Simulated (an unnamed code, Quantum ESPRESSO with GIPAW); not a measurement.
# How far relaxation moves the shieldings of Li3GaF6

Shieldings are sensitive to bond lengths. How much do they change when the atoms of Li3GaF6 are relaxed?

Main program and level: Quantum ESPRESSO with GIPAW 8.0dev (patched build); DFT, PBEsol, plane-wave PAW (pslibrary 1.0.0 recipes), relaxation.

**1. Set-up**

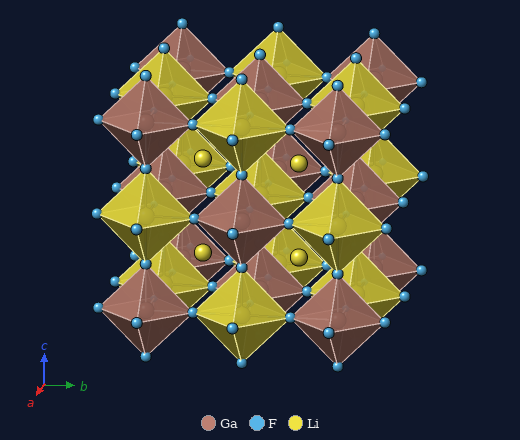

The starting structure, seen slightly off an axis (gallium pink, fluorine blue, lithium yellow). This picture shows the conventional cell, with its axes. Some periodic images of atoms are drawn too.

**2. Relaxation**

The atoms that the input leaves free are moved downhill until their forces fall under the threshold; the cell stays fixed.

relax.in

```
&control
  calculation = 'relax'
  prefix = 'x'
  outdir = './tmp/'
  pseudo_dir = './'
  nstep = 50
  forc_conv_thr = 6.0d-04
  etot_conv_thr = 1.0d-05
/
&system
  ibrav = 0
  nat = 10
  ntyp = 3
  ecutwfc = 60
  ecutrho = 420
  nbnd = 32
/
&electrons
  conv_thr = 1.0d-08
  mixing_beta = 0.7
  electron_maxstep = 100
/
&ions
/
ATOMIC_SPECIES
  Ga 69.723 Ga.pbesol-dn-kjpaw_psl.1.0.0-gipaw.UPF
  F 18.998 F.pbesol-n-kjpaw_psl.1.0.0-gipaw.UPF
  Li 6.940 Li.pbesol-sl-kjpaw_psl.1.0.0-gipaw.UPF
CELL_PARAMETERS angstrom
  0.00000000 3.85134000 3.85134000
  3.85134000 0.00000000 3.85134000
  3.85134000 3.85134000 0.00000000
ATOMIC_POSITIONS crystal
  Ga 0.00000000 0.00000000 0.00000000
  F 0.75387600 0.24612400 0.24612400
  F 0.75387600 0.24612400 0.75387600
  F 0.24612400 0.75387600 0.24612400
  F 0.75387600 0.75387600 0.24612400
  F 0.24612400 0.75387600 0.75387600
  F 0.24612400 0.24612400 0.75387600
  Li 0.50000000 0.50000000 0.50000000
  Li 0.75000000 0.75000000 0.75000000
  Li 0.25000000 0.25000000 0.25000000
K_POINTS automatic
  3 3 3 0 0 0
```

Command:

```console
> mpirun -np 4 pw.x -nk 4 -in relax.in > relax.out
```

The program printed:

```text
In Ga.pbesol-dn-kjpaw_psl.1.0.0-gipaw.UPF the largest augmentation function (projectors 3 and 5, L = 1) is 7.7 times
     as large as its charge; the limit is 4.5
     Functions over the limit replaced by smooth ones with the moment of the charge, as mend_augmentation asks: 1
     This moves results (see INPUT_PW). Waves and levels in the save fit builds from 8.0dev_s219 on
     using ibrav=0 with symmetry is DISCOURAGED, use correct ibrav instead

     bravais-lattice index     =            0
     lattice parameter (alat)  =      10.2926  a.u.
     unit-cell volume          =     771.0138 (a.u.)^3
     number of atoms/cell      =           10
     number of atomic types    =            3
     number of electrons       =        64.00
     number of Kohn-Sham states=           32
     kinetic-energy cutoff     =      60.0000  Ry
     charge density cutoff     =     420.0000  Ry
     scf convergence threshold =      1.0E-08
     mixing beta               =       0.7000
     number of iterations used =            8  plain     mixing
     energy convergence thresh.=      1.0E-05
     force convergence thresh. =      6.0E-04
     Exchange-correlation= SLA-PW-PSX-PSC
                           (   1   4  10   8   0   0   0)
     nstep                     =           50

     celldm(1)=  10.292615  celldm(2)=   0.000000  celldm(3)=   0.000000
     celldm(4)=   0.000000  celldm(5)=   0.000000  celldm(6)=   0.000000

     crystal axes: (cart. coord. in units of alat)
               a(1) = (   0.000000   0.707107   0.707107 )
               a(2) = (   0.707107   0.000000   0.707107 )
               a(3) = (   0.707107   0.707107   0.000000 )

     reciprocal axes: (cart. coord. in units 2 pi/alat)
               b(1) = ( -0.707107  0.707107  0.707107 )
               b(2) = (  0.707107 -0.707107  0.707107 )
               b(3) = (  0.707107  0.707107 -0.707107 )

     PseudoPot. # 1 for Ga read from file:
     ./Ga.pbesol-dn-kjpaw_psl.1.0.0-gipaw.UPF

     PseudoPot. # 2 for F  read from file:
     ./F.pbesol-n-kjpaw_psl.1.0.0-gipaw.UPF

     PseudoPot. # 3 for Li read from file:
     ./Li.pbesol-sl-kjpaw_psl.1.0.0-gipaw.UPF

     atomic species   valence    mass     pseudopotential
     Ga               13.00    69.72300     Ga( 1.00)
     F                 7.00    18.99800     F ( 1.00)
     Li                3.00     6.94000     Li( 1.00)

     48 Sym. Ops., with inversion, found

   Cartesian axes

     site n.     atom                  positions (alat units)
         1        Ga     tau(   1) = (   0.0000000   0.0000000   0.0000000  )
         2        F      tau(   2) = (   0.3480719   0.7071068   0.7071068  )
         3        F      tau(   3) = (   0.7071068   1.0661417   0.7071068  )
         4        F      tau(   4) = (   0.7071068   0.3480719   0.7071068  )
         5        F      tau(   5) = (   0.7071068   0.7071068   1.0661417  )
         6        F      tau(   6) = (   1.0661417   0.7071068   0.7071068  )
         7        F      tau(   7) = (   0.7071068   0.7071068   0.3480719  )
         8        Li     tau(   8) = (   0.7071068   0.7071068   0.7071068  )
         9        Li     tau(   9) = (   1.0606602   1.0606602   1.0606602  )
        10        Li     tau(  10) = (   0.3535534   0.3535534   0.3535534  )

     number of k points=     4
                       cart. coord. in units 2pi/alat
        k(    1) = (   0.0000000   0.0000000   0.0000000), wk =   0.0740741
        k(    2) = (   0.2357023   0.2357023  -0.2357023), wk =   0.5925926
        k(    3) = (   0.4714045  -0.0000000   0.0000000), wk =   0.4444444
        k(    4) = (  -0.0000000  -0.4714045   0.4714045), wk =   0.8888889

     Dense  grid:   112027 G-vectors     FFT dimensions: (  72,  72,  72)

     Smooth grid:    48455 G-vectors     FFT dimensions: (  54,  54,  54)

     Initial potential from superposition of free atoms

     starting charge      63.9829, renormalised to      64.0000
     Starting wfcs are   48 randomized atomic wfcs

     Self-consistent Calculation

     iteration #  1     ecut=    60.00 Ry     beta= 0.70
     Davidson diagonalization with overlap
     ethr =  1.00E-02,  avg # of iterations =  1.0

     total energy              =    -672.69956977 Ry
     estimated scf accuracy    <       1.10275303 Ry

     iteration #  2     ecut=    60.00 Ry     beta= 0.70
     Davidson diagonalization with overlap
     ethr =  1.72E-03,  avg # of iterations =  7.0

     total energy              =    -673.13194449 Ry
     estimated scf accuracy    <       1.17308303 Ry

     iteration #  3     ecut=    60.00 Ry     beta= 0.70
     Davidson diagonalization with overlap
     ethr =  1.72E-03,  avg # of iterations =  3.0

     total energy              =    -673.35007414 Ry
     estimated scf accuracy    <       0.03582761 Ry

     iteration #  4     ecut=    60.00 Ry     beta= 0.70
     Davidson diagonalization with overlap
     ethr =  5.60E-05,  avg # of iterations =  6.0

     total energy              =    -673.38815121 Ry
     estimated scf accuracy    <       0.00188883 Ry

     iteration #  5     ecut=    60.00 Ry     beta= 0.70
     Davidson diagonalization with overlap
     ethr =  2.95E-06,  avg # of iterations =  6.5

     total energy              =    -673.38963160 Ry
[...]
End of self-consistent calculation
     [one-electron energies left out]

!    total energy              =    -673.38970675 Ry
     total all-electron energy =     -5126.108253 Ry
[...]
The total energy is the sum of the following terms:
     one-electron contribution =    -331.22983560 Ry
     hartree contribution      =     204.34504894 Ry
     xc contribution           =    -105.63920185 Ry
     ewald contribution        =    -266.98291339 Ry
     one-center paw contrib.   =    -173.88280486 Ry

     convergence has been achieved in   5 iterations

     Forces acting on atoms (cartesian axes, Ry/au):

[...]
Total force =     0.005454     Total SCF correction =     0.000136
     Energy error            =      8.0E-05 Ry
     Gradient error          =      2.2E-03 Ry/Bohr

     number of scf cycles    =   2
     number of bfgs steps    =   1

     energy             old  =    -673.3896268137 Ry
     energy             new  =    -673.3897067516 Ry

     CASE: energy            _new < energy            _old

     new trust radius        =       0.0045842895 bohr
     new conv_thr            =       0.0000000004 Ry

ATOMIC_POSITIONS (crystal)
[...]
XML data file
     NEW-OLD atomic charge density approx. for the potential

     Self-consistent Calculation

[...]
Threshold (ethr) on eigenvalues was too large:
     Diagonalizing with lowered threshold

[...]
total energy              =    -673.38973841 Ry
[...]
End of self-consistent calculation
     [one-electron energies left out]

!    total energy              =    -673.38973841 Ry
     total all-electron energy =     -5126.108284 Ry
[...]
The total energy is the sum of the following terms:
     one-electron contribution =    -331.75771113 Ry
     hartree contribution      =     204.63316271 Ry
     xc contribution           =    -105.64844632 Ry
     ewald contribution        =    -266.71884968 Ry
     one-center paw contrib.   =    -173.89789398 Ry

     convergence has been achieved in   7 iterations

     Forces acting on atoms (cartesian axes, Ry/au):

[...]
Total force =     0.000172     Total SCF correction =     0.000021
     SCF correction compared to forces is large: reduce conv_thr to get better values
     Energy error            =      3.2E-05 Ry
     Gradient error          =      7.0E-05 Ry/Bohr

     number of scf cycles    =   3
     number of bfgs steps    =   2

     energy             old  =    -673.3897067516 Ry
     energy             new  =    -673.3897384068 Ry

     CASE: energy            _new < energy            _old

     new trust radius        =       0.0001493707 bohr
     new conv_thr            =            1.0E-10 Ry

ATOMIC_POSITIONS (crystal)
[...]
XML data file
     NEW-OLD atomic charge density approx. for the potential

     Self-consistent Calculation

     iteration #  1     ecut=    60.00 Ry     beta= 0.70
[...]
Threshold (ethr) on eigenvalues was too large:
     Diagonalizing with lowered threshold

     Davidson diagonalization with overlap
     ethr =  1.92E-11,  avg # of iterations =  6.0

     total energy              =    -673.38973844 Ry
     estimated scf accuracy    <       0.00000002 Ry

     iteration #  2     ecut=    60.00 Ry     beta= 0.70
     Davidson diagonalization with overlap
     ethr =  3.18E-11,  avg # of iterations =  3.0

     total energy              =    -673.38973844 Ry
     estimated scf accuracy    <          2.1E-09 Ry

     iteration #  3     ecut=    60.00 Ry     beta= 0.70
     Davidson diagonalization with overlap
     ethr =  3.20E-12,  avg # of iterations =  3.0

     total energy              =    -673.38973844 Ry
     estimated scf accuracy    <          1.1E-10 Ry

     iteration #  4     ecut=    60.00 Ry     beta= 0.70
     Davidson diagonalization with overlap
     ethr =  1.69E-13,  avg # of iterations =  6.0

     total energy              =    -673.38973844 Ry
     estimated scf accuracy    <          1.3E-10 Ry

     iteration #  5     ecut=    60.00 Ry     beta= 0.70
     Davidson diagonalization with overlap
     ethr =  1.69E-13,  avg # of iterations =  2.0

     End of self-consistent calculation
     [one-electron energies left out]

!    total energy              =    -673.38973844 Ry
     total all-electron energy =     -5126.108284 Ry
     estimated scf accuracy    <          1.5E-11 Ry

     The total energy is the sum of the following terms:
     one-electron contribution =    -331.77487715 Ry
     hartree contribution      =     204.64239047 Ry
     xc contribution           =    -105.64870714 Ry
     ewald contribution        =    -266.71019775 Ry
     one-center paw contrib.   =    -173.89834687 Ry

     convergence has been achieved in   5 iterations

     Forces acting on atoms (cartesian axes, Ry/au):

[...]
atom    6 type  2   force =     0.00000377   -0.00000000    0.00000000
     atom    7 type  2   force =    -0.00000000    0.00000000   -0.00000377
     atom    8 type  3   force =    -0.00000000   -0.00000000   -0.00000000
     atom    9 type  3   force =     0.00000000    0.00000000    0.00000000
     atom   10 type  3   force =     0.00000000   -0.00000000   -0.00000000

     Total force =     0.000009     Total SCF correction =     0.000009
     SCF correction compared to forces is large: reduce conv_thr to get better values
     Energy error            =      3.5E-08 Ry
     Gradient error          =      3.8E-06 Ry/Bohr

     bfgs converged in   4 scf cycles and   3 bfgs steps
     (criteria: energy <  1.0E-05 Ry, force <  6.0E-04 Ry/Bohr)

     End of BFGS Geometry Optimization

     Final energy             =    -673.3897384416 Ry

     File ./tmp/x.bfgs deleted, as requested
Begin final coordinates

ATOMIC_POSITIONS (crystal)
[...]
F                0.2455124843        0.7544875157        0.7544875157
F                0.2455124843        0.2455124843        0.7544875157
Li               0.5000000000        0.5000000000        0.5000000000
Li               0.7500000000        0.7500000000        0.7500000000
Li               0.2500000000        0.2500000000        0.2500000000
End final coordinates

     XML data file, charge density, pseudopotentials, collected wavefunctions

   JOB DONE.
```

Wall time 46 s (4 MPI ranks of Arm Neoverse V1, shared host); peak memory 0.92 GiB; 3.1 min of CPU time.

Hardly anything moved in the relaxation; the energy changed by under 0.2 meV an atom.

**3. Shieldings on the relaxed structure**

The current that a uniform magnetic field induces gives the shielding at each nucleus.

pw.x and gipaw.x (a patched development version of Quantum ESPRESSO), PBEsol, 70 Ry, mesh 3×3×3.

nmr.in

```
&inputgipaw
  job = 'nmr'
  prefix = 'x'
  tmp_dir = './tmp/'
  restart_mode = 'from_scratch'
  verbosity = 'low'
  q_gipaw = 0.01
  spline_ps = .true.
  conv_threshold = 1.0d-11
  use_nmr_macroscopic_shape = .false.
  pawproj(1) = .true.
  pawproj(2) = .true.
  pawproj(3) = .true.
/
```

Command:

```console
> mpirun -np 4 gipaw.x -in nmr.in > nmr.out
```

The program printed:

```text
[banner, memory and clock lines left out]
[a note of our patched build left out]

     Parallelizing q-star over 1 images

     IMPORTANT: XC functional enforced from input :
     Exchange-correlation= PBESOL
                           (   1   4  10   8   0   0   0)
     Any further DFT definition will be discarded
     Please, verify this is what you really want

     In Ga.pbesol-dn-kjpaw_psl.1.0.0-gipaw.UPF the largest augmentation function (projectors 3 and 5, L = 1) is 7.7 times
     as large as its charge; the limit is 4.5
     Functions over the limit replaced by smooth ones with the moment of the charge, as in the saved run: 1

[...]
alpha_pv=     86.0328 eV

     spline_ps is .false., expect some extrapolation errors

     q-space interpolation up to    84.00 Rydberg

     GIPAW job: nmr
     NMR macroscopic correction: no
[...]
Computing the magnetic susceptibility     isolve=0    ethr=  0.1000E-10
     Starting from scratch
     k-point #    1 of     4      pool #  1    cpu time:       1.2
[...]
Ga      1    anisotropy:      0.00    eta:    0.0000
[...]
Atom  2  F   pos: (  0.347207  0.707107  0.707107)  Total sigma:         304.58
[...]
F       2    anisotropy:     87.55    eta:    0.0000
[...]
Atom  3  F   pos: (  0.707107  1.067006  0.707107)  Total sigma:         304.58
[...]
Atom  4  F   pos: (  0.707107  0.347207  0.707107)  Total sigma:         304.58
[...]
Atom  5  F   pos: (  0.707107  0.707107  1.067006)  Total sigma:         304.58
[...]
Atom  6  F   pos: (  1.067006  0.707107  0.707107)  Total sigma:         304.58
[...]
Atom  7  F   pos: (  0.707107  0.707107  0.347207)  Total sigma:         304.58
[...]
Atom  8  Li  pos: (  0.707107  0.707107  0.707107)  Total sigma:          82.13
[...]
Li      8    anisotropy:     -0.00    eta:    0.0000
[...]
Atom  9  Li  pos: (  1.060660  1.060660  1.060660)  Total sigma:          85.32
[...]
Li      9    anisotropy:      0.00    eta:    0.0000
[...]
Atom 10  Li  pos: (  0.353553  0.353553  0.353553)  Total sigma:          85.32
[...]
```

Elapsed: 4.5 min, on 4 MPI ranks; peak memory 0.64 GiB.

Before and after:

```tsv
site	atom no.	mean bond before (Å)	after (Å)	σ_iso before (ppm)	after (ppm)
Ga	1	1.896	1.891	1701.5	1697.2
F	2	2.458	2.458	303.3	304.6
Li(1)	8	1.956	1.960	82.07	82.13
Li(2)	9	2.723	2.724	85.31	85.32
```

**4. Summary of results**

- σ_iso of Ga: 1697 ppm
- σ_iso of F: 304.6 ppm
- σ_iso of Li(1): 82.13 ppm
- σ_iso of Li(2): 85.32 ppm

In words: The largest change of shielding is -4.3 ppm, on Ga. The largest move of an atom is 0.005 Å in the cell's frame. This build of gipaw.x prints that it is not audited and that its numbers are no references by themselves. The session's other runs are not shown; 0 of its 10 runs failed.

[Banner, clock, file and message-heading lines were taken out of the pw.x and gipaw.x logs.]

[Logs are printed without paths, hosts, clocks, repeated set-up lines and the standing remarks that a program may print on its own settings, such as how far it seeks lower states.]

[Hosts, paths, dates, database ids (printed as entryN), source tags and the programs' standing remarks are cut or masked in the printed files.]
